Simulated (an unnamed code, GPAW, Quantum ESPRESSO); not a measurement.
# The valence band of ZnO as photoemission sees it, part 6 of 8

What would valence photoemission of ZnO look like, and what sets its shape?

What experiments report for this system:
- Band energy, valence band maximum binding energy from linear extrapolation of XPS edge: 3.2 eV (XPS valence band; commercial powder drop-cast on glass; linear extrapolation of XPS edge; depends on Fermi level position and C 1s charge calibration). “XPS valence band observable light-responsive system for photocatalytic acid Red114 dye decomposition using a ZnO–Cu2O heterojunction”, 2024, pmc:11108845.
- Band energy, near-band-edge free-exciton emission peak: 3.34 eV (photoluminescence, 325 nm excitation; undoped bulk ZnO reference; 300 K; room-temperature free-exciton emission peak, not the band gap; undoped reference sample, not shown to be a bulk crystal). “Structural and Optical Characteristics of Highly UV-Blue Luminescent ZnNiO Nanoparticles Prepared by Sol–Gel Method”, 2020, pmc:7079612.
- Band energy, Zn 3d peak, binding energy below the Fermi level (EF from Au foil, some ambiguity as sample is insulating): 11 eV (valence-band photoemission; sintered polycrystalline bulk, scraped in situ; similar spectrum for 10% Co doping; 300 K; Fermi-level reference ambiguous because sample is insulating; one value quoted jointly for ZnO and Zn0.9Co0.1O; semicore photoemission peak). “Electronic structures of Zn1-xCoxO using photoemission and x-ray absorption spectroscopy”, 2003, arxiv:cond-mat/0307524.

unnamed code, Quantum ESPRESSO 7.5 and GPAW 26.7.0; DFT, LDA, plane-wave PAW, default files, scalar-relativistic (the session's first sound run).

So far. Step 2 (Self-consistent run, DOS and bands): At this lattice the functional leaves a pressure of -7.1 GPa, which narrows the bands against the functional's own equilibrium. Step 4 (The same cell in Quantum ESPRESSO): At this level the gap is 0.74 eV on the k-mesh of the self-consistent run, which can miss the band edges.

### 7. Quantum ESPRESSO: bands

Level of this step: DFT, LDA, plane waves, ultrasoft GBRV pseudopotentials, scalar-relativistic (Quantum ESPRESSO).

The bands are solved at chosen points on the fixed potential.

Input file bands.in:

```
&control
  calculation = 'bands'
  prefix = 'pes'
  outdir = './tmp'
  pseudo_dir = './pp'
  verbosity = 'high'
/
&system
  ibrav = 0
  nat = 4
  ntyp = 2
  ecutwfc = 40.0
  ecutrho = 200.0
  occupations = 'smearing'
  nbnd = 38
  smearing = 'fd'
  degauss = 0.00147
/
&electrons
  conv_thr = 4e-09
  mixing_beta = 0.5
  electron_maxstep = 120
  diago_full_acc = .true.
/
ATOMIC_SPECIES
Zn 65.3800 zn_lda_v1.uspp.F.UPF
O 15.9990 o_lda_v1.2.uspp.F.UPF
CELL_PARAMETERS angstrom
 3.249308000 0.000000000 0.000000000
 -1.624654000 2.813983273 0.000000000
 0.000000000 0.000000000 5.205709000
ATOMIC_POSITIONS crystal
Zn 0.666666667 0.333333333 0.000000000
Zn 0.333333333 0.666666667 0.500000000
O 0.333333333 0.666666667 0.879010000
O 0.666666667 0.333333333 0.379010000
K_POINTS crystal
93
 0.00000000 0.00000000 0.00000000 1
 0.05000000 0.00000000 0.00000000 1
 0.10000000 0.00000000 0.00000000 1
 0.15000000 0.00000000 0.00000000 1
 0.20000000 0.00000000 0.00000000 1
 0.25000000 0.00000000 0.00000000 1
 ! [... 85 more points ...]
 0.33333300 0.33333300 0.05000000 1
 0.33333300 0.33333300 0.00000000 1
```

The run is started by

```bash
$ OMP_NUM_THREADS=1 mpirun -n 4 pw.x -nk 4 -in bands.in > bands.out
```

The log of the run:

```text
[banner, memory and clock lines left out]
Program PWSCF v.7.5 starts

          URL

     Atomic positions and unit cell read from directory:
     ./tmp/pes.save/

     Message from routine setup:
     using ibrav=0 with symmetry is DISCOURAGED, use correct ibrav instead

     G-vector sticks info

     bravais-lattice index     =            0
     lattice parameter (alat)  =       6.1403  a.u.
     unit-cell volume          =     321.2099 (a.u.)^3
     number of atoms/cell      =            4
     number of atomic types    =            2
     number of electrons       =        52.00
     number of Kohn-Sham states=           38
     kinetic-energy cutoff     =      40.0000  Ry
     charge density cutoff     =     200.0000  Ry
     Exchange-correlation= SLA  PZ   NOGX NOGC
                           (   1   1   0   0   0   0   0)

     celldm(1)=   6.140302  celldm(2)=   0.000000  celldm(3)=   0.000000
     celldm(4)=   0.000000  celldm(5)=   0.000000  celldm(6)=   0.000000

     crystal axes: (cart. coord. in units of alat)
               a(1) = (   1.000000   0.000000   0.000000 )
               a(2) = (  -0.500000   0.866025   0.000000 )
               a(3) = (   0.000000   0.000000   1.602098 )

     reciprocal axes: (cart. coord. in units 2 pi/alat)
               b(1) = (  1.000000  0.577350 -0.000000 )
               b(2) = (  0.000000  1.154701  0.000000 )
               b(3) = (  0.000000 -0.000000  0.624182 )

     PseudoPot. # 1 for Zn read from file:
     ./pp/zn_lda_v1.uspp.F.UPF
     Pseudo is Ultrasoft, Zval = 20.0
     Generated by new atomic code, or converted to UPF format
     Using radial grid of  943 points,  6 beta functions with:
                l(1) =   0
                l(2) =   0
                l(3) =   1
                l(4) =   1
                l(5) =   2
                l(6) =   2
     Q(r) pseudized with  8 coefficients,  rinner =    1.100   1.100   1.100
                                                       1.100   1.100

     PseudoPot. # 2 for O  read from file:
     ./pp/o_lda_v1.2.uspp.F.UPF
     Pseudo is Ultrasoft + core correction, Zval =  6.0
     Generated by new atomic code, or converted to UPF format
     Using radial grid of  737 points,  5 beta functions with:
                l(1) =   0
                l(2) =   0
                l(3) =   1
                l(4) =   1
                l(5) =   2
     Q(r) pseudized with  8 coefficients,  rinner =    0.900   0.900   0.900
                                                       0.900   0.900

     atomic species   valence    mass     pseudopotential
     Zn               20.00    65.38000     Zn( 1.00)
     O                 6.00    15.99900     O ( 1.00)

     12 Sym. Ops. (no inversion) found ( 6 have fractional translation)

                                    s                        frac. trans.

      isym =  1     identity

 cryst.   s( 1) = (     1          0          0      )
                  (     0          1          0      )
                  (     0          0          1      )

 cart.    s( 1) = (  1.0000000  0.0000000  0.0000000 )
                  (  0.0000000  1.0000000  0.0000000 )
                  (  0.0000000  0.0000000  1.0000000 )

      isym =  2     180 deg rotation - cart. axis [0,0,1]

 cryst.   s( 2) = (    -1          0          0      )    f =(  0.0000000 )
                  (     0         -1          0      )       (  0.0000000 )
                  (     0          0          1      )       ( -0.5000000 )

 cart.    s( 2) = ( -1.0000000  0.0000000  0.0000000 )    f =(  0.0000000 )
                  (  0.0000000 -1.0000000  0.0000000 )       (  0.0000000 )
                  (  0.0000000  0.0000000  1.0000000 )       ( -0.8010489 )

      isym =  3      60 deg rotation - cryst. axis [0,0,1]

 cryst.   s( 3) = (     1          1          0      )    f =( -0.0000000 )
                  (    -1          0          0      )       (  0.0000000 )
                  (     0          0          1      )       ( -0.5000000 )

 cart.    s( 3) = (  0.5000000 -0.8660254  0.0000000 )    f =( -0.0000000 )
                  (  0.8660254  0.5000000  0.0000000 )       (  0.0000000 )
                  (  0.0000000  0.0000000  1.0000000 )       ( -0.8010489 )

      isym =  4      60 deg rotation - cryst. axis [0,0,-1]

 cryst.   s( 4) = (     0         -1          0      )    f =( -0.0000000 )
                  (     1          1          0      )       (  0.0000000 )
                  (     0          0          1      )       ( -0.5000000 )

 cart.    s( 4) = (  0.5000000  0.8660254  0.0000000 )    f =( -0.0000000 )
                  ( -0.8660254  0.5000000  0.0000000 )       (  0.0000000 )
                  (  0.0000000  0.0000000  1.0000000 )       ( -0.8010489 )

      isym =  5     120 deg rotation - cryst. axis [0,0,1]

 cryst.   s( 5) = (     0          1          0      )
                  (    -1         -1          0      )
                  (     0          0          1      )

 cart.    s( 5) = ( -0.5000000 -0.8660254  0.0000000 )
                  (  0.8660254 -0.5000000  0.0000000 )
                  (  0.0000000  0.0000000  1.0000000 )

      isym =  6     120 deg rotation - cryst. axis [0,0,-1]

 cryst.   s( 6) = (    -1         -1          0      )
                  (     1          0          0      )
                  (     0          0          1      )

 cart.    s( 6) = ( -0.5000000  0.8660254  0.0000000 )
                  ( -0.8660254 -0.5000000  0.0000000 )
                  (  0.0000000  0.0000000  1.0000000 )

      isym =  7     inv. 180 deg rotation - cart. axis [0,1,0]

 cryst.   s( 7) = (     1          0          0      )    f =( -0.0000000 )
                  (    -1         -1          0      )       (  0.0000000 )
                  (     0          0          1      )       ( -0.5000000 )

 cart.    s( 7) = (  1.0000000  0.0000000  0.0000000 )    f =( -0.0000000 )
                  (  0.0000000 -1.0000000  0.0000000 )       (  0.0000000 )
                  (  0.0000000  0.0000000  1.0000000 )       ( -0.8010489 )

      isym =  8     inv. 180 deg rotation - cart. axis [1,0,0]

 cryst.   s( 8) = (    -1          0          0      )
                  (     1          1          0      )
                  (     0          0          1      )

 cart.    s( 8) = ( -1.0000000  0.0000000  0.0000000 )
                  (  0.0000000  1.0000000  0.0000000 )
                  (  0.0000000  0.0000000  1.0000000 )

      isym =  9     inv. 180 deg rotation - cryst. axis [1,-1,0]

 cryst.   s( 9) = (     0          1          0      )    f =( -0.0000000 )
                  (     1          0          0      )       (  0.0000000 )
[...]
Computing kpt #:     3  of    24 on this pool

     Computing kpt #:     4  of    24 on this pool

     Computing kpt #:     5  of    24 on this pool

     Computing kpt #:     6  of    24 on this pool

     Computing kpt #:     7  of    24 on this pool

     Computing kpt #:     8  of    24 on this pool

     Computing kpt #:     9  of    24 on this pool

     Computing kpt #:    10  of    24 on this pool

     Computing kpt #:    11  of    24 on this pool

     Computing kpt #:    12  of    24 on this pool

     Computing kpt #:    13  of    24 on this pool

     Computing kpt #:    14  of    24 on this pool

     Computing kpt #:    15  of    24 on this pool

     Computing kpt #:    16  of    24 on this pool

     Computing kpt #:    17  of    24 on this pool

     Computing kpt #:    18  of    24 on this pool

     Computing kpt #:    19  of    24 on this pool

     Computing kpt #:    20  of    24 on this pool

     Computing kpt #:    21  of    24 on this pool

     Computing kpt #:    22  of    24 on this pool

     Computing kpt #:    23  of    24 on this pool

     Computing kpt #:    24  of    24 on this pool

     ethr =  7.69E-12,  avg # of iterations = 24.0

     End of band structure calculation

          k = 0.0000 0.0000 0.0000 (  1387 PWs)   bands (ev):

  -114.2317-114.2315 -68.8931 -68.8899 -68.8889 -68.8889 -68.8883 -68.8883
    -9.4077  -8.6195   2.5988   2.5988   2.6372   2.6752   2.7952   2.7952
     3.7602   3.7602   3.9773   3.9773   4.2548   7.5472   7.5472   8.2962
     8.3693   8.3693   9.1137  13.4534  16.4933  21.0346  21.0346  22.2751
    22.3058  22.3058  24.6680  26.3709  26.3709  28.0279

          k = 0.0500 0.0289 0.0000 (  1375 PWs)   bands (ev):

  -114.2317-114.2315 -68.8930 -68.8899 -68.8890 -68.8889 -68.8883 -68.8883
    -9.3928  -8.6129   2.5803   2.6069   2.6486   2.6944   2.7942   2.8065
     3.7541   3.7590   3.9787   3.9883   4.2516   7.4513   7.5122   8.1346
     8.2796   8.3512   9.3779  13.5634  16.4920  20.7216  21.0590  22.0953
    22.3330  22.3439  24.6367  26.1267  26.3466  27.8439

          k = 0.1000 0.0577 0.0000 (  1371 PWs)   bands (ev):

  -114.2317-114.2315 -68.8930 -68.8899 -68.8891 -68.8890 -68.8885 -68.8883
    -9.3491  -8.5939   2.5341   2.6302   2.6723   2.7436   2.8033   2.8400
     3.7367   3.7570   3.9825   4.0209   4.2430   7.1774   7.4112   7.7477
     8.2281   8.2979   9.8609  13.8676  16.4873  20.0278  21.1307  21.5799
    22.4304  22.4319  24.2170  25.7449  26.5181  28.1528

          k = 0.1500 0.0866 0.0000 (  1375 PWs)   bands (ev):

  -114.2317-114.2315 -68.8929 -68.8900 -68.8893 -68.8890 -68.8888 -68.8884
    -9.2795  -8.5648   2.4703   2.6654   2.6974   2.7692   2.8827   2.8942
     3.7098   3.7573   3.9879   4.0728   4.2322   6.7721   7.2545   7.3656
     8.1414   8.2127  10.4035  14.3039  16.4760  19.2395  20.9498  21.2431
    22.3968  22.4983  23.6715  25.5363  26.6132  28.8741

          k = 0.2000 0.1155 0.0000 (  1359 PWs)   bands (ev):

  -114.2317-114.2315 -68.8927 -68.8901 -68.8895 -68.8891 -68.8891 -68.8884
    -9.1888  -8.5296   2.4014   2.7011   2.7073   2.8046   2.9667   3.0147
     3.6770   3.7644   3.9938   4.1280   4.2369   6.3030   6.9955   7.0570
     8.0187   8.1021  10.9775  14.7962  16.4516  18.4839  20.3362  21.3805
    21.9671  22.4722  23.5535  25.6206  26.5425  29.2940

          k = 0.2500 0.1443 0.0000 (  1371 PWs)   bands (ev):

  -114.2316-114.2315 -68.8926 -68.8902 -68.8898 -68.8894 -68.8892 -68.8885
    -9.0834  -8.4932   2.3411   2.6858   2.7497   2.8671   3.0535   3.1627
[...]
21.5129  22.3637  23.7284  25.9955  26.4562  28.9468

          k = 0.3000 0.1732 0.0000 (  1359 PWs)   bands (ev):

  -114.2316-114.2315 -68.8924 -68.8904 -68.8901 -68.8897 -68.8893 -68.8886
[...]
21.5881  22.2658  23.9309  26.4393  26.5758  28.4231

          k = 0.3500 0.2021 0.0000 (  1365 PWs)   bands (ev):

  -114.2316-114.2315 -68.8922 -68.8905 -68.8904 -68.8900 -68.8894 -68.8887
[...]
21.5621  22.2596  24.0581  26.5182  27.2601  27.9469

          k = 0.4000 0.2309 0.0000 (  1368 PWs)   bands (ev):

  -114.2316-114.2315 -68.8920 -68.8907 -68.8906 -68.8902 -68.8895 -68.8887
[...]
21.4799  22.3165  24.0971  26.6514  27.5856  27.9398

          k = 0.4500 0.2598 0.0000 (  1376 PWs)   bands (ev):

  -114.2315-114.2315 -68.8919 -68.8908 -68.8907 -68.8903 -68.8895 -68.8888
[...]
21.4101  22.3716  24.0898  26.7559  27.3722  28.4722

          k = 0.5000 0.2887 0.0000 (  1376 PWs)   bands (ev):

  -114.2315-114.2315 -68.8918 -68.8908 -68.8908 -68.8904 -68.8895 -68.8888
[...]
21.3841  22.3929  24.0816  26.7881  27.3078  28.6813

          k = 0.4833 0.3175 0.0000 (  1372 PWs)   bands (ev):

  -114.2315-114.2315 -68.8918 -68.8908 -68.8908 -68.8903 -68.8895 -68.8888
[...]
21.2919  22.3452  24.1165  26.8428  27.3787  28.6594

          k = 0.4667 0.3464 0.0000 (  1380 PWs)   bands (ev):

  -114.2315-114.2315 -68.8918 -68.8908 -68.8908 -68.8903 -68.8896 -68.8888
[...]
21.0536  22.2139  24.1755  26.9969  27.5982  28.6102

          k = 0.4500 0.3753 0.0000 (  1388 PWs)   bands (ev):

  -114.2315-114.2315 -68.8918 -68.8909 -68.8907 -68.8903 -68.8896 -68.8889
[...]
20.7764  22.0284  24.1745  27.2271  27.9713  28.5752

          k = 0.4333 0.4041 0.0000 (  1378 PWs)   bands (ev):

  -114.2315-114.2315 -68.8917 -68.8909 -68.8907 -68.8903 -68.8897 -68.8890
[...]
20.7340  21.8260  24.0635  27.5072  28.4060  28.6745

          k = 0.4167 0.4330 0.0000 (  1372 PWs)   bands (ev):

  -114.2315-114.2315 -68.8917 -68.8909 -68.8906 -68.8902 -68.8898 -68.8891
[...]
20.7889  21.6451  23.8395  27.8151  28.5550  29.2497

[...]
21.6347  21.6347  25.6575  25.6575  27.6969  27.6969

          k = 0.1333 0.2309 0.3121 (  1360 PWs)   bands (ev):

  -114.2316-114.2316 -68.8916 -68.8916 -68.8893 -68.8893 -68.8889 -68.8889
[...]
21.5406  21.5406  25.9273  25.9273  27.6745  27.6745

          k = 0.1000 0.1732 0.3121 (  1364 PWs)   bands (ev):

  -114.2316-114.2316 -68.8915 -68.8915 -68.8891 -68.8891 -68.8888 -68.8888
[...]
21.4930  21.4930  26.2085  26.2085  27.8804  27.8804

          k = 0.0667 0.1155 0.3121 (  1370 PWs)   bands (ev):

  -114.2316-114.2316 -68.8915 -68.8915 -68.8888 -68.8888 -68.8887 -68.8887
[...]
21.4239  21.4239  26.4716  26.4716  28.1542  28.1542

          k = 0.0333 0.0577 0.3121 (  1380 PWs)   bands (ev):

  -114.2316-114.2316 -68.8915 -68.8915 -68.8887 -68.8887 -68.8886 -68.8886
[...]
21.3519  21.3519  26.4725  26.4725  28.3332  28.3332

          k = 0.0000 0.0000 0.3121 (  1376 PWs)   bands (ev):

  -114.2316-114.2316 -68.8915 -68.8915 -68.8886 -68.8886 -68.8886 -68.8886
[...]
21.3217  21.3217  26.3313  26.3313  28.3708  28.3708

          k = 0.5000 0.2887 0.3121 (  1368 PWs)   bands (ev):

  -114.2315-114.2315 -68.8918 -68.8918 -68.8900 -68.8900 -68.8891 -68.8891
[...]
3.9602   3.9602   4.0542   4.0542   4.5470   4.5470   6.8421   6.8421
     6.9979   6.9979  13.9644  13.9644  16.6532  16.6532  19.5092  19.5092
    21.8570  21.8570  24.3538  24.3538  29.9146  29.9146

          k = 0.5000 0.2887 0.2809 (  1380 PWs)   bands (ev):

  -114.2315-114.2315 -68.8919 -68.8918 -68.8901 -68.8900 -68.8892 -68.8891
    -8.5591  -8.5210   2.1755   2.1898   3.0408   3.1247   3.1355   3.1428
     3.9551   3.9661   4.0349   4.0696   4.5301   4.5683   6.7286   6.8520
     6.9537   7.1127  13.8460  14.1092  16.5874  16.7080  19.2583  19.7952
    21.7788  21.9367  23.8800  24.8631  29.7310  30.0385

          k = 0.5000 0.2887 0.2497 (  1376 PWs)   bands (ev):

  -114.2315-114.2315 -68.8919 -68.8917 -68.8901 -68.8900 -68.8892 -68.8890
    -8.5784  -8.5032   2.1866   2.2168   3.0025   3.1366   3.1510   3.1686
     3.9507   3.9727   4.0115   4.0815   4.5183   4.5934   6.6156   6.6814
     7.0609   7.1924  13.7625  14.2700  16.5116  16.7498  19.0536  20.0995
[... further rows ...]
```

Numbers from this step:

| Item | Value |
| --- | --- |
| gap on the path | 0.7443 eV |
| least direct gap on the path | 0.7443 eV |
| valence top on path | 1.00e-4 eV |

The electronic bands at the labelled points (eV, zero at the valence-band maximum; v1 is the highest filled band, c1 the lowest empty one):

```csv
point,v4,v3,v2,v1,c1,c2
Γ,-0.82,-0.07,0.00,0.00,0.74,5.08
M,-2.87,-2.31,-1.30,-0.84,5.67,6.72
K,-3.57,-1.95,-1.95,-1.74,7.53,7.56
Γ,-0.82,-0.07,0.00,0.00,0.74,5.08
A,-0.41,-0.41,-0.41,-0.41,3.39,3.39
L,-1.53,-1.53,-1.37,-1.37,5.59,5.59
H,-2.73,-2.73,-1.24,-1.24,7.86,7.86
A,-0.41,-0.41,-0.41,-0.41,3.39,3.39
jump to L,-1.53,-1.53,-1.37,-1.37,5.59,5.59
M,-2.87,-2.31,-1.30,-0.84,5.67,6.72
jump to H,-2.73,-2.73,-1.24,-1.24,7.86,7.86
K,-3.57,-1.95,-1.95,-1.74,7.53,7.56
```

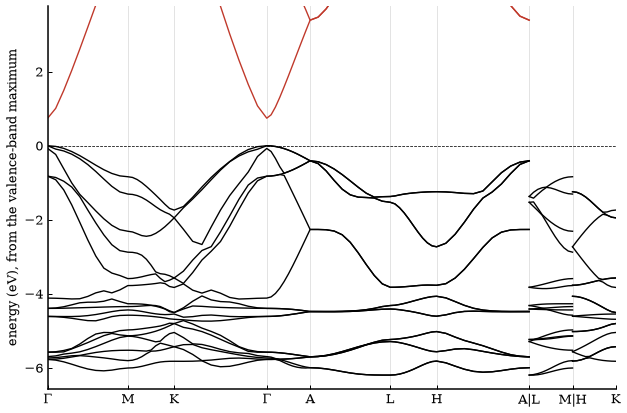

Electronic bands along the path; lines of filled and empty bands in two colours.

At this level the gap is 0.74 eV on the path.

On this path the gap is direct, 0.74 eV, with the valence top at Γ and the conduction bottom at Γ.

(Part 6 of 8 ends here.)

[Logs are printed without paths, hosts, clocks, repeated set-up lines and the standing remarks that a program may print on its own settings, such as how far it seeks lower states.]

[Hosts, paths, dates, database ids (printed as entryN), source tags and the programs' standing remarks are cut or masked in the printed files.]

[Maps of the electrostatic potential energy from the unnamed code leave out the sawtooth potential of an applied field or a dipole correction, so their vacuum need not be flat; work functions include it.]

[Peak lists hold at most the 14 tallest peaks of each spectrum; further lines can be left out.]
